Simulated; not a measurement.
# ScPd(100) (Pm-3m bulk, 8 atomic planes (those closer than 0.6 Å count as one), 11 Å, Pd-terminated): simulated STM

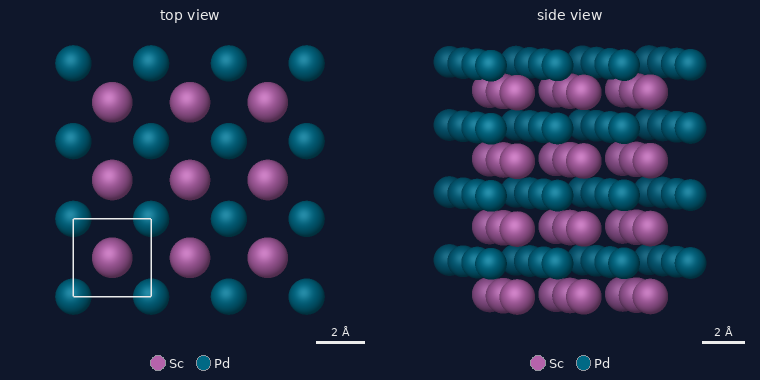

The relaxed structure from above and from the side.

Method: DFT PBEsol, scalar-relativistic, plane waves, PAW. Cutoff 420 eV, 15 × 15 k-points, Gaussian smearing 0.1 eV, dipole correction. The slab is a cut without reconstruction beyond its cell, at the source's lattice constants, with its lower half held fixed and the rest relaxed. No spin polarisation. The run couldn't confirm all of its levels under its output density. The run warns that the functional's potential is rough in the thin density of the vacuum, where the tip is; weak contrasts and barriers may feel it.

Images follow the Tersoff–Hamann model: the current is the local density of the sample's states between the Fermi level and the bias, at the tip's centre. Bias windows are sharp sums over the levels of the k mesh.

The calculation's input:

```yaml
crystal:
  lattice:
    - [3.283, 0.0, 0.0]
    - [0.0, 3.283, 0.0]
    - [0.0, 0.0, 28.4904997076]
  atoms:
    - { symbol: Sc, position: [0.5, 0.5, 0.2983450655] }
    - { symbol: Pd, position: [0.0, 0.0, 0.3559607596] }
    - { symbol: Sc, position: [0.5, 0.5, 0.4135764537] }
    - { symbol: Pd, position: [0.0, 0.0, 0.4711921478] }
    - { symbol: Sc, position: [0.5, 0.5, 0.5286133724] }
    - { symbol: Pd, position: [0.0, 0.0, 0.5850013595] }
    - { symbol: Sc, position: [0.5, 0.5, 0.6448799634] }
    - { symbol: Pd, position: [0.0, 0.0, 0.6920122497] }
basis:
  ecutwfc: 420.0
  fft_grid_basis: typed
kpoints:
  mp_grid: { grid: [15, 15, 1] }
hamiltonian:
  xc: pbesol
  pseudopotentials: { kind: paw }
scf:
  occupations: { method: gaussian, width: 0.1 }
output:
  forces: true
  eigenvalues: true
  band_densities:
    - { e_range: [-2.0, -1.0] }
    - { e_range: [-1.0, -0.5] }
    - { e_range: [-0.5, -0.25] }
    - { e_range: [-0.25, 0.0] }
    - { e_range: [0.0, 0.25] }
    - { e_range: [0.25, 0.5] }
    - { e_range: [0.5, 1.0] }
    - { e_range: [1.0, 1.5] }
  band_residual_tolerance: 1.0e-05
  write_potential: true
  elf: true
  write_density: true
  volumetric_format: npy
efield:
  axis: 3
  dipole_correction: true
  ramp_width: 0.04
checkpoint:
  read: start.run
  write: ck
  compress: false
  write_wavefunctions: false
  write_every: 100000
```

Command:

```sh
dft run input.yaml --threads 1 --pin off --max-ram 2211MiB --backend cpu --events-out ev --progress --plain --runs-dir out
```

Cost without the relaxation before it: 4.4 min on 1 thread of Arm Neoverse V1, on a shared host, peak memory 0.94 GiB.

### 1. One image

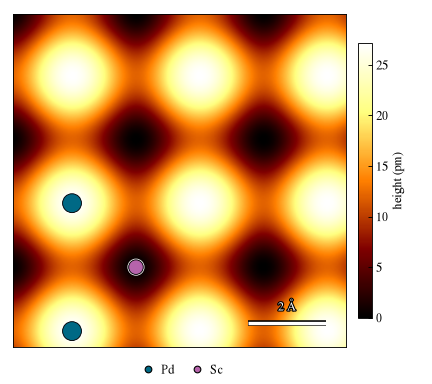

Constant-current image at a set point of 4.4 × 10⁻⁴ e/Å³ of this surface, sample bias −2.00 V. The atoms seen from above are drawn over one corner (deeper ones smaller).

> Assign the bright and dark features to the surface structure.

The brightest spots lie over the top Pd atoms; the darkest points are over the Sc atoms 1.3 Å below the top plane. The corrugation is 27 pm at a mean tip height of 3.0 Å.

### 2. Approach curves

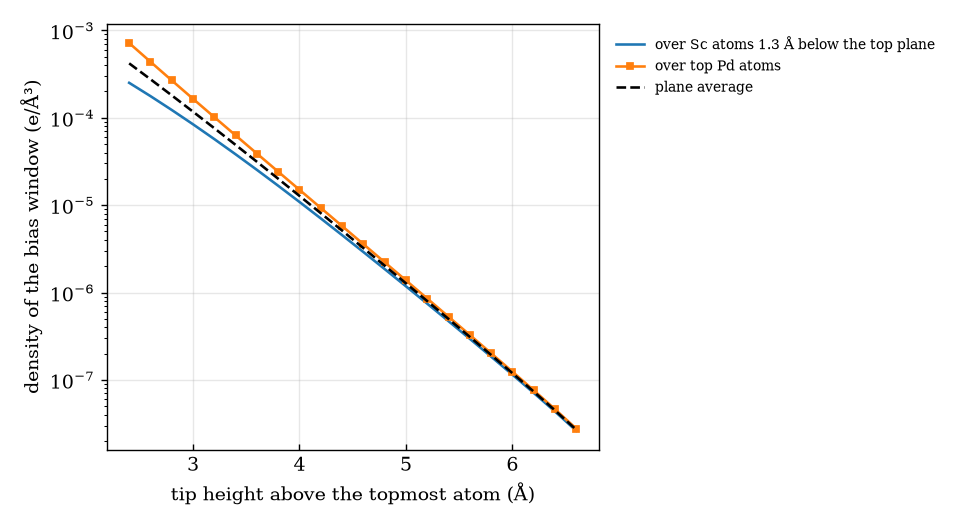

Approach curves over this surface at a sample bias of +0.25 V.

> How fast does the current decay, and what apparent barrier height does that imply?

Near 4 Å the plane average falls as exp(−2.27 z/Å), a factor of 9.6 per ångström, which gives an apparent barrier of 4.9 eV (0.952 eV Å² times the slope squared). The vacuum level lies 4.68 eV above zero bias. The upper edge of the window lies 4.43 eV under it. The curve is still bending at 4 Å, since the potential hasn't yet risen to the vacuum level: further out the slope reaches 2.46 per Å, an apparent barrier of 5.8 eV. That far value is above 4.43 eV. The value exceeds even the 4.68 eV between the vacuum level and the deepest states of the window, so their depth alone doesn't explain it. States away from the zone centre decay faster, since their momentum along the surface adds to the barrier, and that may account for the rest.

### 3. Barrier map

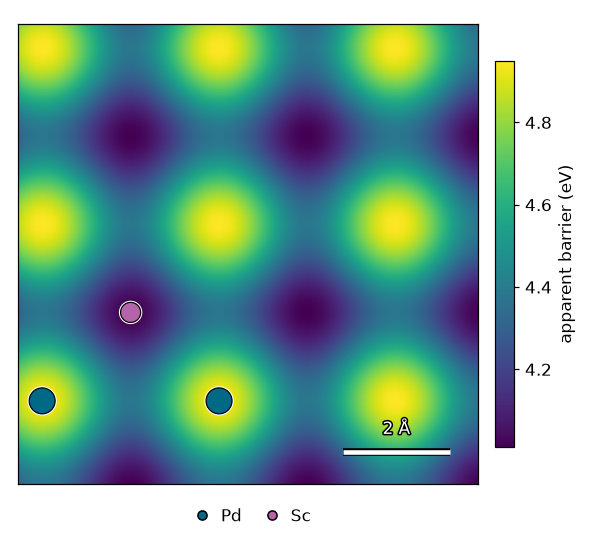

Map of the apparent barrier height, 0.952 eV Å² × (d ln I/dz)², 3.8 Å above this surface at −0.25 V; lighter colours are higher.

> Where is the apparent barrier highest and lowest, and over what range?

It is highest, 5.0 eV, over the top Pd atoms, and lowest, 4.0 eV, over the Sc atoms 1.3 Å below the top plane. The vacuum level lies 4.68 eV above zero bias.
